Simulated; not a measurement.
## Charge state +1 of Ru_Al in AlH3 (R-3c)

Wanted: the geometry of Ru_Al at charge +1 in AlH3 (R-3c), and the states that it brings. We take a cell of 64 host atoms with 1 Al taken out and 1 Ru put in.

Method: plane-wave PAW DFT, PBEsol; relaxation and single points of a defect supercell at fixed charge in a uniform background.

## (1) The structure

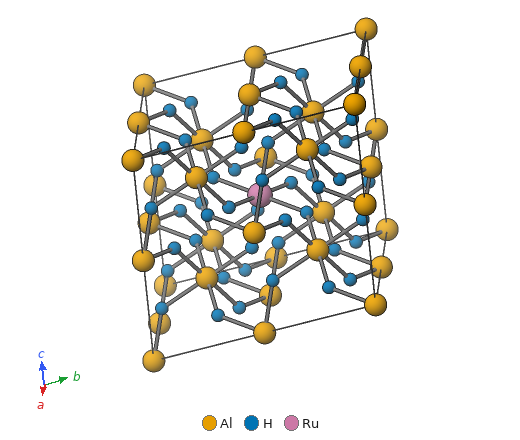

The starting structure, seen slightly off an axis (aluminium orange, hydrogen blue, ruthenium pink). Bonds to atoms that aren't drawn are left out. Some periodic images of atoms are drawn too.

The cell holds 64 atoms: 15 Al, 48 H and 1 Ru. Cell: a = 9.317 Å, b = 9.317 Å, c = 9.317 Å, α = 55.6°, β = 55.6°, γ = 55.6°. It derives from AlH3 (space group R-3c). Nearest the centre at fractional (0.500, 0.500, 0.500): Ru58 at 0.00 Å, H56 at 1.72 Å, H23 at 1.72 Å, H28 at 1.72 Å, H43 at 1.72 Å, H13 at 1.72 Å, H38 at 1.72 Å, H27 at 3.09 Å. The cell carries charge +1.

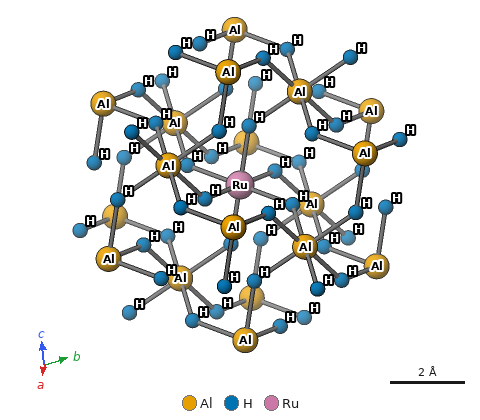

The atoms within 5 Å of the centre.

The host's dielectric constants go in as inputs: (4.97, 4.97, 5.17) for the electrons alone, (11.61, 11.61, 14.44) with the ions, computed on the host (DFPT, PBEsol).

The cell's shortest repeat is 8.7 Å.

The run is spin-polarised, with the moment locked to 2 μB.

## (2) Relaxing the atoms, PBEsol

Each atom starts 0.08 Å or so off its site in a random direction: a symmetric start keeps its symmetry, and would miss off-centre moves and Jahn–Teller distortions. Forces are taken at the zone centre alone. The cell holds 1 electron fewer than the neutral one, with a uniform background that keeps it neutral on the whole. The moment is locked at 2 μB to get this spin state; other moments, where tried, are runs of their own.

qp1_M2.relax/input.yaml

```yaml
crystal:
  lattice:
    - [4.34545329, 2.50884866, 7.8504545]
    - [-4.34545329, 2.50884866, 7.8504545]
    - [0.0, -5.01769722, 7.85045453]
  atoms:
    - { symbol: Al, position: [0.25, 0.25, 0.25] }
    - { symbol: Al, position: [0.0, 0.0, 0.0] }
    - { symbol: H, position: [0.20120597, 0.375, 0.04879403] }
    - { symbol: H, position: [0.375, 0.04879403, 0.20120597] }
    - { symbol: H, position: [0.45120597, 0.29879403, 0.125] }
    - { symbol: H, position: [0.125, 0.45120597, 0.29879403] }
    - { symbol: H, position: [0.29879403, 0.125, 0.45120597] }
    - { symbol: H, position: [0.04879403, 0.20120597, 0.375] }
    - { symbol: Al, position: [0.25, 0.25, 0.75] }
    - { symbol: Al, position: [0.0, 0.0, 0.5] }
    - { symbol: H, position: [0.20120597, 0.375, 0.54879403] }
    - { symbol: H, position: [0.375, 0.04879403, 0.70120597] }
    - { symbol: H, position: [0.45120597, 0.29879403, 0.625] }
    - { symbol: H, position: [0.125, 0.45120597, 0.79879403] }
    - { symbol: H, position: [0.29879403, 0.125, 0.95120597] }
    - { symbol: H, position: [0.04879403, 0.20120597, 0.875] }
    - { symbol: Al, position: [0.25, 0.75, 0.25] }
    - { symbol: Al, position: [0.0, 0.5, 0.0] }
    - { symbol: H, position: [0.20120597, 0.875, 0.04879403] }
    - { symbol: H, position: [0.375, 0.54879403, 0.20120597] }
    - { symbol: H, position: [0.45120597, 0.79879403, 0.125] }
    - { symbol: H, position: [0.125, 0.95120597, 0.29879403] }
    - { symbol: H, position: [0.29879403, 0.625, 0.45120597] }
    - { symbol: H, position: [0.04879403, 0.70120597, 0.375] }
    - { symbol: Al, position: [0.25, 0.75, 0.75] }
    - { symbol: Al, position: [0.0, 0.5, 0.5] }
    - { symbol: H, position: [0.20120597, 0.875, 0.54879403] }
    - { symbol: H, position: [0.375, 0.54879403, 0.70120597] }
    - { symbol: H, position: [0.45120597, 0.79879403, 0.625] }
    - { symbol: H, position: [0.125, 0.95120597, 0.79879403] }
    - { symbol: H, position: [0.29879403, 0.625, 0.95120597] }
    - { symbol: H, position: [0.04879403, 0.70120597, 0.875] }
    - { symbol: Al, position: [0.75, 0.25, 0.25] }
    - { symbol: Al, position: [0.5, 0.0, 0.0] }
    - { symbol: H, position: [0.70120597, 0.375, 0.04879403] }
    - { symbol: H, position: [0.875, 0.04879403, 0.20120597] }
    - { symbol: H, position: [0.95120597, 0.29879403, 0.125] }
    - { symbol: H, position: [0.625, 0.45120597, 0.29879403] }
    - { symbol: H, position: [0.79879403, 0.125, 0.45120597] }
    - { symbol: H, position: [0.54879403, 0.20120597, 0.375] }
    - { symbol: Al, position: [0.75, 0.25, 0.75] }
    - { symbol: Al, position: [0.5, 0.0, 0.5] }
    - { symbol: H, position: [0.70120597, 0.375, 0.54879403] }
    - { symbol: H, position: [0.875, 0.04879403, 0.70120597] }
    - { symbol: H, position: [0.95120597, 0.29879403, 0.625] }
    - { symbol: H, position: [0.625, 0.45120597, 0.79879403] }
    - { symbol: H, position: [0.79879403, 0.125, 0.95120597] }
    - { symbol: H, position: [0.54879403, 0.20120597, 0.875] }
    - { symbol: Al, position: [0.75, 0.75, 0.25] }
    - { symbol: Al, position: [0.5, 0.5, 0.0] }
    - { symbol: H, position: [0.70120597, 0.875, 0.04879403] }
    - { symbol: H, position: [0.875, 0.54879403, 0.20120597] }
    - { symbol: H, position: [0.95120597, 0.79879403, 0.125] }
    - { symbol: H, position: [0.625, 0.95120597, 0.29879403] }
    - { symbol: H, position: [0.79879403, 0.625, 0.45120597] }
    - { symbol: H, position: [0.54879403, 0.70120597, 0.375] }
    - { symbol: Al, position: [0.75, 0.75, 0.75] }
    - { symbol: Ru, position: [0.5, 0.5, 0.5], spin: 2.0 }
    - { symbol: H, position: [0.70120597, 0.875, 0.54879403] }
    - { symbol: H, position: [0.875, 0.54879403, 0.70120597] }
    - { symbol: H, position: [0.95120597, 0.79879403, 0.625] }
    - { symbol: H, position: [0.625, 0.95120597, 0.79879403] }
    - { symbol: H, position: [0.79879403, 0.625, 0.95120597] }
    - { symbol: H, position: [0.54879403, 0.70120597, 0.875] }
  host:
    repeats: [2, 2, 2]
    atoms:
      - { symbol: Al, position: [0.5, 0.5, 0.5] }
      - { symbol: Al, position: [0.0, 0.0, 0.0] }
      # ... 6 more atoms of the perfect host
total_charge: 1
basis:
  ecutwfc: 420
  xc_grid: 2
hamiltonian:
  xc: pbesol
kpoints:
  mp_grid: { grid: [1, 1, 1] }
magnetization:
  spin_polarized: true
  initial_magnetization: 2
  spin_locking: { lock_magnetization: hard }
scf:
  occupations: { method: fixed }
  max_iter: 100
output:
  forces: true
  charged_corrections:
    epsilon: [4.97, 4.97, 5.17]
    static_epsilon: [11.61, 11.61, 14.44]
    defect_position: [0.5, 0.5, 0.5]
relax:
  f_tol: 0.01
  max_steps: 80
  random_displacement: { amplitude: 0.08, seed: 7917 }
checkpoint:
  write: "../qp1_M2.relax.run"
  compress: false
  write_wavefunctions: true
  write_every: 100000
```

Command:

```bash
$ dft run input.yaml --threads 2 --pin off --max-ram 3768MiB --backend cpu --events-out ev --progress --plain --runs-dir out
```

Numbers of over 12 decimals in the logs are rounded to 6 here.

Output:

```text
[... repeated set-up lines and file paths are left out, and long positions are rounded to six places ...]
Engine: dft, aarch64-unknown-linux-gnu
Pseudopotentials: kind: paw
Pseudopotential: Al, paw, valence charge 3, recommended cutoff 420 eV (normal), Al.paw
Pseudopotential: H, paw, valence charge 1, recommended cutoff 420 eV (normal), H.paw
Pseudopotential: Ru, paw, valence charge 16, recommended cutoff 420 eV (normal), Ru.paw
Functional definition: PBEsol
  exchange = pbesol_x
  correlation = pbesol_c
Crystal: 64 atoms, lattice volume = 513.518 Å³
Basis set: ecut = 420 eV, 10017 PW (Γ), exchange–correlation on 128×128×128 points (8 copies of the dense FFT grid, shifted against one another)
Bands: 119, of which v1, the nominal top of the filled ones, is band 54 counted from 1 (53 counted from 0)
Symmetry: 1 space group operations
k-points: 1
Non-local potential: Al, projectors of the file, l = 0: 2, l = 1: 2, l = 2: 1
Non-local potential: H, projectors of the file, l = 0: 2, l = 1: 1
Non-local potential: Ru, projectors of the file, l = 0: 3, l = 1: 2, l = 2: 2, l = 3: 1
PAW form: soft (Blöchl's): semilocal exchange-correlation on the pseudo side does not see the compensation charge
PAW frozen core: Al, regenerated for the run's functional, and the local potential with it (the file was generated under x = pbe(κ = 0.804, μ = 0.219515), c = pbe(β = 0.066725))
PAW frozen core: Ru, regenerated for the run's functional, and the local potential with it (the file was generated under x = pbe(κ = 0.804, μ = 0.219515), c = pbe(β = 0.066725))
PAW one-centre angular grid: Al, 110 points (default); XC on 64 Gauss nodes
PAW one-centre angular grid: H, 110 points (default); XC on 64 Gauss nodes
PAW one-centre angular grid: Ru, 590 points (default); XC on 64 Gauss nodes
Initial density: superposition of atomic densities (chi_scale 0.1, normalization cell, long waves kept (reshape's long-wave potential 0.10 eV rms))
Starting moments: Σ|m| = 2 μB on 1 of 64 sites
Initial wavefunctions: pseudopotential atomic-orbital guess
Functional: x = pbesol(κ = 0.804, μ = 0.123457), c = pbesol(β = 0.046)
SCF iter   1: F=—  HF=-14450.362057 eV  |F-HF|=—  |Δ(HF+E_count)|=         —  Δρ=6.15e-2 (↑6.15e-2 ↓5.45e-2)  dr2=1.00e2  dr2_m=4.75e-1  M=2.000 μB ∫|m|=2.771 μB  β_m=0.30  ethr=3.10e-3  ⟨swp⟩=6.5  Hψ=861  notcnv=0  defer=113
preconditioner: auto → Resta (q_TF=auto, 2.104 Å⁻¹)  ε∞=3.0  [insulator: Δε(μ)=0.254 eV  Ē_g=11.677 eV  n_scr=70 (ndim 8)  ℏωp=16.4 eV  f_vac=0.000  ε∞_Penn≈3.0]
spin=Collinear: Resta preconditioning applied to the charge; magnetization (m = ρ↑ − ρ↓) channel mixes plain (no charge-response kernel on spin).
SCF iter   2: F=—  HF=-14440.639121 eV  |F-HF|=—  |Δ(HF+E_count)|=    9.72e0  Δρ=4.79e-2 (↑3.05e-2 ↓4.79e-2)  dr2=4.09e1  dr2_m=1.49e0  M=2.000 μB ∫|m|=2.249 μB  β_m=0.28  ethr=3.10e-3  ⟨swp⟩=4.0  Hψ=447  notcnv=0  defer=126
SCF iter   3: F=—  HF=-14436.762625 eV  |F-HF|=—  |Δ(HF+E_count)|=    3.88e0  Δρ=2.87e-2 (↑2.64e-2 ↓2.87e-2)  dr2=1.26e1  dr2_m=3.23e-1  M=2.000 μB ∫|m|=2.209 μB  β_m=0.35  ethr=3.10e-3  ⟨swp⟩=3.0  Hψ=372  notcnv=0  defer=124
SCF iter   4: F=—  HF=-14433.879799 eV  |F-HF|=—  |Δ(HF+E_count)|=    2.88e0  Δρ=1.06e-2 (↑1.06e-2 ↓9.99e-3)  dr2=1.49e0  dr2_m=7.69e-2  M=2.000 μB ∫|m|=2.249 μB  β_m=0.38  ethr=3.10e-3  ⟨swp⟩=2.5  Hψ=366  notcnv=0  defer=125
SCF iter   5: F=—  HF=-14433.490223 eV  |F-HF|=—  |Δ(HF+E_count)|=   3.90e-1  Δρ=1.00e-2 (↑2.90e-3 ↓1.00e-2)  dr2=6.83e-1  dr2_m=1.39e-1  M=2.000 μB ∫|m|=2.263 μB  β_m=0.62  ethr=1.38e-3  ⟨swp⟩=3.0  Hψ=226  notcnv=0  defer=126
SCF iter   6: F=—  HF=-14433.474215 eV  |F-HF|=—  |Δ(HF+E_count)|=   1.60e-2  Δρ=3.50e-3 (↑1.24e-3 ↓3.50e-3)  dr2=3.84e-2  dr2_m=1.74e-2  M=2.000 μB ∫|m|=2.246 μB  β_m=0.59  ethr=6.32e-4  ⟨swp⟩=2.0  Hψ=188  notcnv=0  defer=119
SCF iter   7: F=—  HF=-14433.483318 eV  |F-HF|=—  |Δ(HF+E_count)|=   9.10e-3  Δρ=1.41e-3 (↑5.79e-4 ↓1.41e-3)  dr2=3.06e-2  dr2_m=1.90e-3  M=2.000 μB ∫|m|=2.234 μB  β_m=0.80  ethr=3.56e-5  ⟨swp⟩=2.5  Hψ=303  notcnv=0  defer=126
SCF iter   8: F=—  HF=-14433.482494 eV  |F-HF|=—  |Δ(HF+E_count)|=   8.25e-4  Δρ=6.40e-4 (↑1.75e-4 ↓6.40e-4)  dr2=2.21e-3  dr2_m=4.26e-4  M=2.000 μB ∫|m|=2.226 μB  β_m=0.74  ethr=2.83e-5  ⟨swp⟩=2.5  Hψ=185  notcnv=0  defer=126
SCF iter   9: F=—  HF=-14433.482717 eV  |F-HF|=—  |Δ(HF+E_count)|=   2.24e-4  Δρ=5.04e-4 (↑1.04e-4 ↓5.04e-4)  dr2=1.30e-3  dr2_m=3.84e-4  M=2.000 μB ∫|m|=2.225 μB  β_m=0.73  ethr=2.04e-6  ⟨swp⟩=2.0  Hψ=241  notcnv=0  defer=120
SCF iter  10: F=—  HF=-14433.482752 eV  |F-HF|=—  |Δ(HF+E_count)|=   3.44e-5  Δρ=3.32e-4 (↑2.66e-5 ↓3.32e-4)  dr2=1.09e-3  dr2_m=1.39e-4  M=2.000 μB ∫|m|=2.226 μB  β_m=0.87  ethr=1.21e-6  ⟨swp⟩=1.0  Hψ=122  notcnv=0  defer=120
SCF iter  11: F=—  HF=-14433.482702 eV  |F-HF|=—  |Δ(HF+E_count)|=   4.95e-5  Δρ=1.18e-4 (↑1.21e-5 ↓1.18e-4)  dr2=1.25e-4  dr2_m=1.78e-5  M=2.000 μB ∫|m|=2.226 μB  β_m=0.92  ethr=1.01e-6  ⟨swp⟩=1.0  Hψ=122  notcnv=0  defer=120
SCF iter  12: F=—  HF=-14433.482694 eV  |F-HF|=—  |Δ(HF+E_count)|=   8.14e-6  Δρ=3.72e-5 (↑4.42e-6 ↓3.72e-5)  dr2=1.30e-5  dr2_m=1.90e-6  M=2.000 μB ∫|m|=2.226 μB  β_m=0.90  ethr=1.16e-7  ⟨swp⟩=1.5  Hψ=176  notcnv=0  defer=120
SCF iter  13: F=—  HF=-14433.482694 eV  |F-HF|=—  |Δ(HF+E_count)|=   5.45e-7  Δρ=8.63e-6 (↑2.42e-6 ↓8.63e-6)  dr2=2.91e-7  dr2_m=9.34e-8  M=2.000 μB ∫|m|=2.226 μB  β_m=0.86  ethr=2.31e-9  ⟨swp⟩=2.5  Hψ=585  notcnv=0
SCF iter  14: F=-14433.482693 eV  HF=-14433.482694 eV  |F-HF|=1.83e-7  |Δ(HF+E_count)|=   6.65e-9  Δρ=5.77e-6 (↑8.36e-7 ↓5.77e-6)  dr2=2.35e-7  dr2_m=3.61e-8  M=2.000 μB ∫|m|=2.226 μB  ethr=2.70e-10  ⟨swp⟩=3.0  Hψ=440  notcnv=0
SCF 1 converged in 14 iterations: F = -14433.482693 eV  dr2 = 2.35e-7
  greatest PAW one-centre occupation: 0.999 electrons in one spin orbital (limit 2), on the Ru atom at site 57 (counted from 0), in its partial waves of l = 0
relax step   1: F+E_penalty+E_count = -14433.48269343 eV  Δ(F+E_penalty+E_count) = +0.000e0 eV  max|allowed force component| = 1.622e0 eV/Å  Δτ_max = 0.0000 Å  (14 SCF iters, dr2 threshold 2.50e-6 eV, accepted)
[... the SCF cycles and remarks between the steps are left out from here to the last step ...]
relax step   2: F+E_penalty+E_count = -14434.82258472 eV  Δ(F+E_penalty+E_count) = -1.340e0 eV  max|allowed force component| = 5.653e-1 eV/Å  Δτ_max = 0.1943 Å  (10 SCF iters, dr2 threshold 1.00e-4 eV, accepted)
relax step   3: F+E_penalty+E_count = -14435.11027490 eV  Δ(F+E_penalty+E_count) = -2.877e-1 eV  max|allowed force component| = 5.271e-1 eV/Å  Δτ_max = 0.2000 Å  (8 SCF iters, dr2 threshold 2.00e-5 eV, accepted)
[...]
relax step   8: F+E_penalty+E_count = -14435.46947658 eV  Δ(F+E_penalty+E_count) = -7.237e-3 eV  max|allowed force component| = 9.164e-2 eV/Å  Δτ_max = 0.0625 Å  (7 SCF iters, dr2 threshold 1.45e-6 eV, accepted)
relax step   9: F+E_penalty+E_count = -14435.47390388 eV  Δ(F+E_penalty+E_count) = -4.427e-3 eV  max|allowed force component| = 5.586e-2 eV/Å  Δτ_max = 0.0241 Å  (7 SCF iters, dr2 threshold 7.51e-7 eV, accepted)
relax step  10: F+E_penalty+E_count = -14435.47585195 eV  Δ(F+E_penalty+E_count) = -1.948e-3 eV  max|allowed force component| = 4.888e-2 eV/Å  Δτ_max = 0.0258 Å  (6 SCF iters, dr2 threshold 1.16e-6 eV, accepted)
relax step  11: F+E_penalty+E_count = -14435.47690953 eV  Δ(F+E_penalty+E_count) = -1.058e-3 eV  max|allowed force component| = 2.855e-2 eV/Å  Δτ_max = 0.0238 Å  (6 SCF iters, dr2 threshold 8.88e-7 eV, accepted)
relax step  12: F+E_penalty+E_count = -14435.47747630 eV  Δ(F+E_penalty+E_count) = -5.668e-4 eV  max|allowed force component| = 2.800e-2 eV/Å  Δτ_max = 0.0213 Å  (7 SCF iters, dr2 threshold 2.78e-7 eV, accepted)
relax step  13: F+E_penalty+E_count = -14435.47779480 eV  Δ(F+E_penalty+E_count) = -3.185e-4 eV  max|allowed force component| = 1.634e-2 eV/Å  Δτ_max = 0.0144 Å  (7 SCF iters, dr2 threshold 2.68e-7 eV, accepted)
SCF iter   1: F=—  HF=-14435.477781 eV  |F-HF|=—  |Δ(HF+E_count)|=         —  Δρ=1.66e-4 (↑1.58e-4 ↓1.66e-4)  dr2=3.00e-4  dr2_m=2.96e-5  M=2.000 μB ∫|m|=2.076 μB  β_m=0.30  ethr=2.76e-6  ⟨swp⟩=4.0  Hψ=430  notcnv=0  defer=126
SCF iter   2: F=—  HF=-14435.477734 eV  |F-HF|=—  |Δ(HF+E_count)|=   4.68e-5  Δρ=1.14e-4 (↑1.11e-4 ↓1.14e-4)  dr2=1.29e-4  dr2_m=1.47e-5  M=2.000 μB ∫|m|=2.076 μB  β_m=0.55  ethr=2.78e-7  ⟨swp⟩=1.0  Hψ=254  notcnv=0  defer=116
SCF iter   3: F=—  HF=-14435.477721 eV  |F-HF|=—  |Δ(HF+E_count)|=   1.33e-5  Δρ=7.53e-5 (↑5.56e-5 ↓7.53e-5)  dr2=1.46e-4  dr2_m=2.02e-6  M=2.000 μB ∫|m|=2.076 μB  β_m=0.44  ethr=1.19e-7  ⟨swp⟩=2.0  Hψ=228  notcnv=0  defer=116
SCF iter   4: F=—  HF=-14435.477703 eV  |F-HF|=—  |Δ(HF+E_count)|=   1.71e-5  Δρ=8.39e-6 (↑7.61e-6 ↓8.39e-6)  dr2=1.06e-6  dr2_m=6.28e-8  M=2.000 μB ∫|m|=2.076 μB  β_m=0.65  ethr=1.19e-7  ⟨swp⟩=2.0  Hψ=192  notcnv=0  defer=116
SCF iter   5: F=—  HF=-14435.477950 eV  |F-HF|=—  |Δ(HF+E_count)|=   2.47e-4  Δρ=1.90e-6 (↑1.90e-6 ↓1.78e-6)  dr2=5.69e-8  dr2_m=2.55e-9  M=2.000 μB ∫|m|=2.076 μB  β_m=0.64  ethr=9.26e-11  ⟨swp⟩=2.5  Hψ=585  notcnv=0
SCF iter   6: F=-14435.477950 eV  HF=-14435.477950 eV  |F-HF|=1.70e-9  |Δ(HF+E_count)|=   6.01e-9  Δρ=6.01e-7 (↑5.94e-7 ↓6.01e-7)  dr2=3.79e-9  dr2_m=5.40e-10  M=2.000 μB ∫|m|=2.076 μB  ethr=5.27e-11  ⟨swp⟩=2.0  Hψ=528  notcnv=0
SCF 14 converged in 6 iterations: F = -14435.477950 eV  dr2 = 3.79e-9
relax step  14: F+E_penalty+E_count = -14435.47795015 eV  Δ(F+E_penalty+E_count) = -1.553e-4 eV  max|allowed force component| = 8.556e-3 eV/Å  Δτ_max = 0.0062 Å  (6 SCF iters, accepted)
NSCF: frozen V_eff on 1 k-points
the band table was solved once a step of the walk had ended and its energy, with any forces and stress, was formed, with the checks that follow a solve (1572 applications of the Hamiltonian). They found nothing against the state; [...]
SCF converged after 6 iterations
Stability checked in part: among states of this total moment the steps that led to this state did not find it unstable. No probe was made; neither looks for a lower state of another moment (fixed_total_moment; see scf.lower_state_search)
Magnetization: 2.0000 μB (55.0000 up, 53.0000 down)
Absolute magnetization: 2.0786 μB (∫|ρ↑−ρ↓|, with the PAW one-centre terms)
Spin contamination: 0.0050 ħ² per cell (⟨S²⟩ above its minimum at these occupations)
Per-site moments (μB) at R_I (Å): [(0.00202871, 0.716330), (0.000758065, 0.705105), (0.000643603, 0.720147), [... 61 left out ...]
Free energy (F): -14435.477950 eV
Harris-Foulkes:  -14435.477950 eV  (|F-HF|=1.70e-9)
Internal energy: -14435.477950 eV  (E = F + TS)
E sigma→0 (E₀):  -14435.477950 eV
Fermi energy:    2.677641 (↑ 2.677641, ↓ 2.103530) eV
--- Per-component energies (eV) ---
  E_band       = -498.602464
  E_kinetic    = 1517.705586
  E_local      = -3989.756315  (includes V_loc(G=0)·N_el)
  E_nonlocal   = 554.786815
  E_hartree    = 1471.112134
  E_xc         = -1196.642709
  E_vxc        = -1219.487812  (∫ρ·V_xc dr)
  E_paw        = -10241.530579  (= ΣΔE_a)
  E_vpaw       = -304.015338  (= ΣTr[D̂ρ^β])
  E_aug_tail   = -0.059396  (compensation charges beyond the density's cutoff)
  E_ewald      = -2551.633866
  E_core_change = 0.540381  (= ΣΔE_core)
  E_smearing   = -0.000000  (= −TS)
  E_closure    = -0.000000  (closes the sum)
  E_deformation_potential = 10.989317  (in the stress; not in F)
  Σ components = -14435.477950   (vs F -14435.477950, Δ=0.00e0)
--- Forces (eV/Å), atoms counted from 1 ---
  atom   1  Al    -0.00059352     0.00036242    -0.00289330
  atom   2  Al     0.00141633    -0.00228244    -0.00277406
  [... 10 atoms left out ...]
  atom  13  H     -0.00320863     0.00030049     0.00190633
  [... 9 atoms left out ...]
  atom  23  H      0.00262259     0.00046614     0.00015406
  [... 3 atoms left out ...]
  atom  27  H     -0.00015493    -0.00082663     0.00147159
  atom  28  H      0.00218800     0.00054112     0.00097722
  [... 9 atoms left out ...]
  atom  38  H     -0.00073688    -0.00020703    -0.00005682
  [... 4 atoms left out ...]
  atom  43  H      0.00048084    -0.00279839     0.00294524
  [... 4 atoms left out ...]
  atom  48  H     -0.00032736     0.00070821    -0.00016353
  [... 3 atoms left out ...]
  atom  52  H      0.00082372     0.00139995     0.00086671
  [... 3 atoms left out ...]
  atom  56  H     -0.00004074    -0.00080085     0.00102803
  [... 1 atom left out ...]
  atom  58  Ru    -0.00855608     0.00151077    -0.00149145
  [... 6 atoms left out ...]
  max |Σ_I F_I| component: 1.14e-5 eV/Å
--- Charged-cell corrections in eV (Makov–Payne, q = +1.000 e, ε = [11.610, 11.610, 14.440]) ---
  F (periodic)     = -14435.477950  (uncorrected; the corrections below are reported, never added to it)
  E_corr1          = +0.207983  (monopole, q²α_M/2ε̄L, of the cell on which ε is isotropic)
  F Makov-Payne    = -14435.269967  (F + E_corr1; no measured alignment; for a localised charge, not one spread in a band: unchecked)
  no potential alignment in this run, which stands beside a crystal: run the host's input off dft write-host-input, and read the two finished runs by dft place-levels (neither reads a slab, a wire or a sheet, whose cell leaves a vacuum)
--- Band table (eV) ---
  k-point 0 ↑: bands = ["-69.9808", "-40.3691", "-39.9418", "-39.8129", [... 111 left out ...] "13.2686", "13.4021", "13.4876", "13.6775"]
  k-point 0 ↓: bands = ["-69.2466", "-39.3341", "-39.3077", "-39.1728", [... 111 left out ...] "13.3224", "13.4490", "13.5436", "13.7696"]
--- Relaxed structure (14 steps of the walk, 14 accepted, 0 SCFs on fresh bases) ---
  F+E_penalty+E_count = -14435.47795015 eV   max|allowed force component| = 8.556e-3 eV/Å
  atoms:
    - { symbol: Al, position: [0.250960, 0.250462, 0.248738] }
    - { symbol: Al, position: [-0.002821, 0.003465, 0.003114] }
    [... 10 atoms left out ...]
    - { symbol: H, position: [0.452390, 0.279203, 0.672916] }
    [... 9 atoms left out ...]
    - { symbol: H, position: [0.314074, 0.620866, 0.458222] }
    [... 3 atoms left out ...]
    - { symbol: H, position: [0.202513, 0.889756, 0.543522] }
    - { symbol: H, position: [0.398505, 0.545894, 0.649939] }
    [... 9 atoms left out ...]
    - { symbol: H, position: [0.633655, 0.485764, 0.256459] }
    [... 4 atoms left out ...]
    - { symbol: H, position: [0.685297, 0.392670, 0.548952] }
    [... 4 atoms left out ...]
    - { symbol: H, position: [0.541763, 0.198000, 0.900066] }
    [... 3 atoms left out ...]
    - { symbol: H, position: [0.899346, 0.544046, 0.195532] }
    [... 3 atoms left out ...]
    - { symbol: H, position: [0.563006, 0.648671, 0.379613] }
    [... 1 atom left out ...]
    - { symbol: Ru, position: [0.516449, 0.455778, 0.483904] }
    [... 6 atoms left out ...]
```

Run time: 88 s. Hardware: 2 threads of Arm Neoverse V2, shared host; peak memory 0.75 GiB; 2.8 min of CPU time.

(Continued in part 2 of 2.)

[Logs are printed without paths, hosts, clocks, repeated set-up lines and the standing remarks that a program may print on its own settings, such as how far it seeks lower states.]

[Hosts, paths, dates, database ids (printed as entryN), source tags and the programs' standing remarks are cut or masked in the printed files.]

[A defect's name tells the site on which it was built; relaxed atoms can leave that site.]

[For some hosts the program warned that the k-mesh of the response run may be too coarse for force constants and the static dielectric constant; such warnings are not shown here.]
